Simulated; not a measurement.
# Match the bands to the compounds

GeBr₂ and GeI₂ in single layers of one structure, both computed with PBE. They differ in one element alone, Br and I, which stand in one column of the periodic table. Each panel has its zero at its own valence-band top.

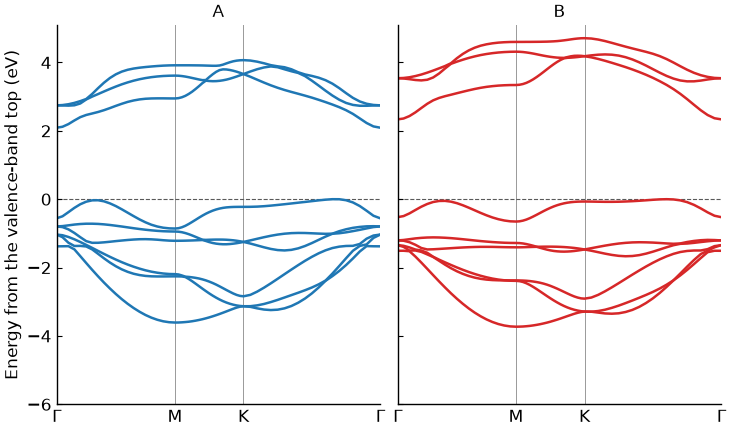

**Which panel shows which compound? The gap falls down the column in these runs.**

A is GeI₂ and B is GeBr₂.

| compound | a (Å) | gap on the path (eV) | kind | valence top | conduction bottom |
| --- | --- | --- | --- | --- | --- |
| GeBr₂ | 4.07 | 2.33 | indirect | between Γ and K (about 40 % of the way from Γ) | Γ |
| GeI₂ | 4.31 | 2.09 | indirect | between Γ and K (about 35 % of the way from Γ) | Γ |

Both gaps are indirect on this path. Spin–orbit coupling is left out, which matters most for the heaviest of them.

Run times and hardware (SCF and bands, PBE, 3 atoms, cutoff 420 eV), all on 4 threads of Intel Xeon Platinum 8375C at 2.90GHz (Ice Lake), shared host:

| formula | k-mesh | wall time |
| --- | --- | --- |
| GeBr2 | 8×8×1 | 2.1 s |
| GeI2 | 7×7×1 | 4.3 s |
